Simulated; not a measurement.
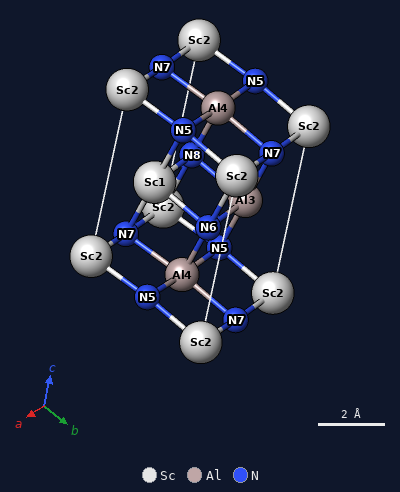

**Figure 1.** The structure as given in the input (ball-and-stick view of the reduced cell, seen at an oblique angle; atoms are numbered from 1 in the order of the input). An atom can appear more than once, as a periodic image.

ScAlN2: single-point calculation

- system: ScAlN2 (I4₁/amd, 8 atoms in the cell)
- method: DFT, PBEsol, plane waves, PAW, no spin polarisation

The structure derives from a Materials Project entry. Figures and captions count atoms from 1; the log counts them from 0 in places.

Input file
```yaml
crystal:
  lattice:
    - [-2.1749451606, 2.1749280787, 4.1726659575]
    - [2.1748981435, -2.1749393553, 4.1726473316]
    - [2.174977411, 2.1749716057, -4.1726718342]
  atoms:
    - { symbol: Sc, position: [0.7500044612, 0.2499991536, 0.5000054335] }
    - { symbol: Sc, position: [-2.603e-07, -5.7572e-06, -1.9291e-06] }
    - { symbol: Al, position: [0.2500235315, 0.7500074094, 0.500035696] }
    - { symbol: Al, position: [0.5000289744, 0.4999539932, -2.05411e-05] }
    - { symbol: "N", position: [0.4884955119, 0.9885347234, 0.5000379366] }
    - { symbol: "N", position: [0.2615006326, 0.2615047514, -3.6797e-06] }
    - { symbol: "N", position: [0.0114788319, 0.5115093986, 0.499974234] }
    - { symbol: "N", position: [0.7384683167, 0.7384963277, -2.715e-05] }
basis:
  ecutwfc: 420
  precision: f64
kpoints:
  mp_grid: { grid: [8, 8, 8], shift: [0.5, 0.5, 0.5] }
hamiltonian:
  xc: pbesol
scf:
  occupations: { method: gaussian, width: 0.05 }
  eigensolver: { kind: davidson }
output:
  forces: true
  eigenvalues: true
  stress: true
```

Launch command:
```bash
dft run input.yaml --threads 2 --pin off --max-ram 5120MiB --backend cpu --events-out ev --progress --plain --runs-dir out
```

Log
```
Engine: dft, x86_64-unknown-linux-gnu
Pseudopotentials: kind: paw
Pseudopotential: Sc, paw, valence charge 11, recommended cutoff 420 eV (normal), Sc.paw
Pseudopotential: Al, paw, valence charge 3, recommended cutoff 420 eV (normal), Al.paw
Pseudopotential: N, paw, valence charge 5, recommended cutoff 420 eV (normal), N.paw
Functional definition: PBEsol
  exchange = pbesol_x
  correlation = pbesol_c
Crystal: 8 atoms, lattice volume = 78.953 Å³
Basis set: ecut = 420 eV, 1541 PW (Γ), exchange–correlation on 72×72×72 points (8 copies of the dense FFT grid, shifted against one another)
Bands: 32, of which v1, the nominal top of the filled ones, is band 24 counted from 1 (23 counted from 0)
Symmetry: 1 space group operations
Space group: P1 (ITA 1), of the structure as read, at distance tolerance 4.3e-5 Å
k-points: 256 of 512 (time reversal used)
Non-local potential: Sc, projectors of the file, l = 0: 3, l = 1: 2, l = 2: 3, l = 3: 1
Non-local potential: Al, projectors of the file, l = 0: 2, l = 1: 2, l = 2: 1
Non-local potential: N, projectors of the file, l = 0: 2, l = 1: 2, l = 2: 1
PAW form: soft (Blöchl's): semilocal exchange-correlation on the pseudo side does not see the compensation charge
PAW frozen core: Sc, regenerated for the run's functional, and the local potential with it (the file was generated under x = pbe(κ = 0.804, μ = 0.2195149727645171), c = pbe(β = 0.06672455060314922))
PAW frozen core: Al, regenerated for the run's functional, and the local potential with it (the file was generated under x = pbe(κ = 0.804, μ = 0.2195149727645171), c = pbe(β = 0.06672455060314922))
PAW frozen core: N, regenerated for the run's functional, and the local potential with it (the file was generated under x = pbe(κ = 0.804, μ = 0.2195149727645171), c = pbe(β = 0.06672455060314922))
PAW one-centre angular grid: Sc, 590 points (default); XC on 64 Gauss nodes
PAW one-centre angular grid: Al, 110 points (default); XC on 64 Gauss nodes
PAW one-centre angular grid: N, 110 points (default); XC on 64 Gauss nodes
Initial density: superposition of atomic densities (neutral atoms: chi_scale 0, normalization atom), corrected by the library's trained network
Initial wavefunctions: pseudopotential atomic-orbital guess
Functional: x = pbesol(κ = 0.804, μ = 0.12345679012345678), c = pbesol(β = 0.046)
SCF iter   1: F=—  HF=-6798.475025 eV  |F-HF|=—  |Δ(HF+E_count)|=         —  Δρ=1.13e-2  dr2=9.42e-2  ethr=1.77e-3  ⟨swp⟩=5.4  Hψ=35945  notcnv=0
preconditioner: auto → none  [insulator: Δε(μ)=0.850 eV  Ē_g=15.802 eV  σ=0.050 eV  W_gap=1.00  n_scr=14 (ndim 8)  ℏωp=27.7 eV  f_vac=0.000  D(μ)=0.00/eV (n_scr^D=0)  ε∞_Penn≈4.1]
iter 2 solved again at ethr=2.88e-6 eV; its pass at ethr=1.96e-4 eV (dr2=1.38e-3 eV) is discarded
SCF iter   2: F=—  HF=-6798.451800 eV  |F-HF|=—  |Δ(HF+E_count)|=   2.32e-2  Δρ=1.66e-3  dr2=1.19e-3  ethr=2.88e-6  ⟨swp⟩=4.2  Hψ=40636  notcnv=0  defer=87
eigensolver tolerance schedule: the retry pair's looser diagonalisation over-reported the residual by 0.16 of it (diagonalisation noise at 0.17 of the residual, at the tolerance the schedule requests for it); recorded, not acted on — ethr = c·dr2/N_el stays at c = 1.0e-1
SCF iter   3: F=—  HF=-6798.451635 eV  |F-HF|=—  |Δ(HF+E_count)|=   1.65e-4  Δρ=7.35e-4  dr2=1.64e-4  ethr=2.47e-6  ⟨swp⟩=3.0  Hψ=14271  notcnv=0  defer=5
automatic band count: iteration 3 solves 29 bands in place of 32: the levels show a gap, and the empty bands left out lie too high to hold charge; the band table lists the bands solved (type scf.n_extra_bands for more)
SCF iter   4: F=—  HF=-6798.451654 eV  |F-HF|=—  |Δ(HF+E_count)|=   1.94e-5  Δρ=9.38e-5  dr2=3.51e-6  ethr=3.42e-7  ⟨swp⟩=3.9  Hψ=17064  notcnv=0  defer=1
SCF iter   5: F=—  HF=-6798.451587 eV  |F-HF|=—  |Δ(HF+E_count)|=   6.69e-5  Δρ=2.34e-5  dr2=1.10e-7  ethr=7.31e-9  ⟨swp⟩=4.1  Hψ=20930  notcnv=0
SCF iter   6: F=-6798.451587 eV  HF=-6798.451587 eV  |F-HF|=3.53e-10  |Δ(HF+E_count)|=   2.79e-8  Δρ=3.47e-6  dr2=2.83e-9  ethr=2.28e-10  ⟨swp⟩=3.7  Hψ=19306  notcnv=0  defer=1
SCF 1 converged in 6 iterations: F = -6798.451587 eV  dr2 = 2.83e-9
  Residual-converged pass: ⟨swp⟩=3.0  Hψ=16641  notcnv=0  max |occ|·‖R‖ = 6.6e-6 eV (tolerance 6.7e-6 eV)  dr2=2.96e-9  dr2_onsite=3.54e-10  max |Δocc| = 1.1e-46
  greatest PAW one-centre occupation: 0.998 electrons in one spin orbital (limit 2), on the Sc atom at site 1 (counted from 0), in its partial waves of l = 0
```

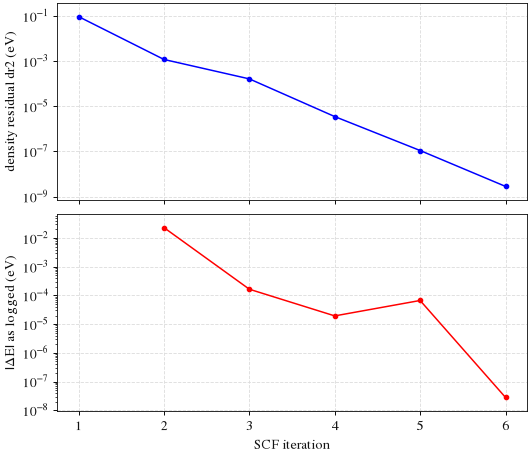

**Figure 2.** Convergence of the self-consistent field: density residual dr2 and size of the energy change against the SCF iteration. The residual falls at every step.

```
SCF converged after 6 iterations
Free energy (F): -6798.451587 eV
Harris-Foulkes:  -6798.451587 eV  (|F-HF|=3.53e-10)
Internal energy: -6798.451587 eV  (E = F + TS)
E sigma→0 (E₀):  -6798.451587 eV
Fermi energy:    12.432841 eV
--- Per-component energies (eV) ---
  E_band       = -118.742288
  E_kinetic    = 1111.792319
  E_local      = -2184.757263  (includes V_loc(G=0)·N_el)
  E_nonlocal   = 361.120806
  E_hartree    = 769.770501
  E_xc         = -534.470541
  E_vxc        = -634.206053  (∫ρ·V_xc dr)
  E_paw        = -3261.068229  (= ΣΔE_a)
  E_vpaw       = -312.233340  (= ΣTr[D̂ρ^β])
  E_aug_tail   = 0.000388  (compensation charges beyond the density's cutoff)
  E_ewald      = -3061.248293
  E_core_change = 0.408723  (= ΣΔE_core)
  E_smearing   = -0.000000  (= −TS)
  E_closure    = -0.000000  (closes the sum)
  Σ components = -6798.451587   (vs F -6798.451587, Δ=0.00e0)
--- Forces (eV/Å), atoms counted from 1 ---
  atom   1  Sc    -0.00010957    -0.00003248     0.00006692
  atom   2  Sc    -0.00012242     0.00024200     0.00020674
  atom   3  Al    -0.00026589    -0.00024777     0.00039613
  atom   4  Al     0.00067085    -0.00027560    -0.00028284
  atom   5  N     -0.00044828    -0.00016571     0.00113958
  atom   6  N      0.00017123     0.00007189    -0.00117462
  atom   7  N     -0.00002202     0.00021765    -0.00161785
  atom   8  N      0.00012318     0.00019040     0.00126720
  max |Σ_I F_I| component: 2.92e-6 eV/Å
--- Stress (GPa, compression-positive) ---
       -0.002430      -0.002665       0.000599
       -0.002665      -0.004262       0.000309
        0.000599       0.000309       0.050244
  P = ⅓ Tr σ = 0.0145 GPa (0.145 kbar)
--- Band table (eV; the first three rows and the last of 256) ---
  k-point 0: bands = ["-35.7848", "-35.6730", "-14.8540", "-14.7173", "-14.6803", "-14.5162", "-14.4858", "-14.4117", "-3.4513", "-1.2217", "-0.9255", "-0.9054", "6.3037", "7.0588", "7.2018", "7.6438", "8.0765", "8.8038", "9.3022", "10.1335", "10.5291", "10.9287", "11.4179", "11.5993", "13.7202", "14.9089", "14.9273", "16.0639", "16.4638"]
  k-point 1: bands = ["-35.7711", "-35.6856", "-14.8775", "-14.7895", "-14.6771", "-14.5588", "-14.4528", "-14.3791", "-2.9068", "-1.1407", "-0.9530", "-0.8502", "5.3019", "6.1314", "7.4548", "8.4275", "8.5889", "8.9227", "9.3945", "9.5323", "9.7936", "9.9876", "10.7338", "11.0213", "14.9563", "15.2451", "15.3146", "16.3933", "16.9062"]
  k-point 2: bands = ["-35.7510", "-35.7047", "-14.8954", "-14.8539", "-14.6665", "-14.6063", "-14.4127", "-14.3665", "-2.1597", "-1.0769", "-0.9791", "-0.9536", "4.7969", "5.3616", "7.7074", "8.2321", "8.2719", "8.9724", "9.2571", "9.4894", "9.7425", "9.7998", "10.2096", "10.8220", "15.7808", "15.8237", "16.3163", "16.7408", "16.9568"]
  k-point 255: bands = ["-35.7631", "-35.6937", "-14.8658", "-14.8050", "-14.6980", "-14.5220", "-14.4469", "-14.4002", "-2.5905", "-1.5013", "-1.3329", "-0.5278", "5.7715", "6.6311", "7.1961", "7.6331", "8.3064", "8.9163", "9.2852", "9.4135", "9.9541", "10.3834", "10.7884", "11.0579", "14.5144", "15.4769", "15.6404", "16.6741", "16.8569"]
```

Summary

| quantity | value |
| --- | --- |
| outcome | converged |
| space group (tolerance 0.01 Å) | I4₁/amd (141) |
| electrons treated | 48 |
| free energy | −6798.4516 eV |
| Fermi energy | 12.433 eV |
| gap on the k-point mesh | 0.97 eV |
| pressure | 0.01 GPa |
| largest force (length of the vector) | 0.002 eV/Å |
| hardware | 2 threads of Intel Xeon @ 2.50GHz (Skylake/Cascade Lake), 189 GiB of memory available, shared host |
| wall time | 99 s (CPU time 3.2 min) |
| peak memory | 0.6 GiB |

Notes

Settings chosen away from the usual ones: scf.eigensolver.kind set to davidson; basis.precision set to f64; kpoints.mp_grid.shift set to [0.5, 0.5, 0.5].
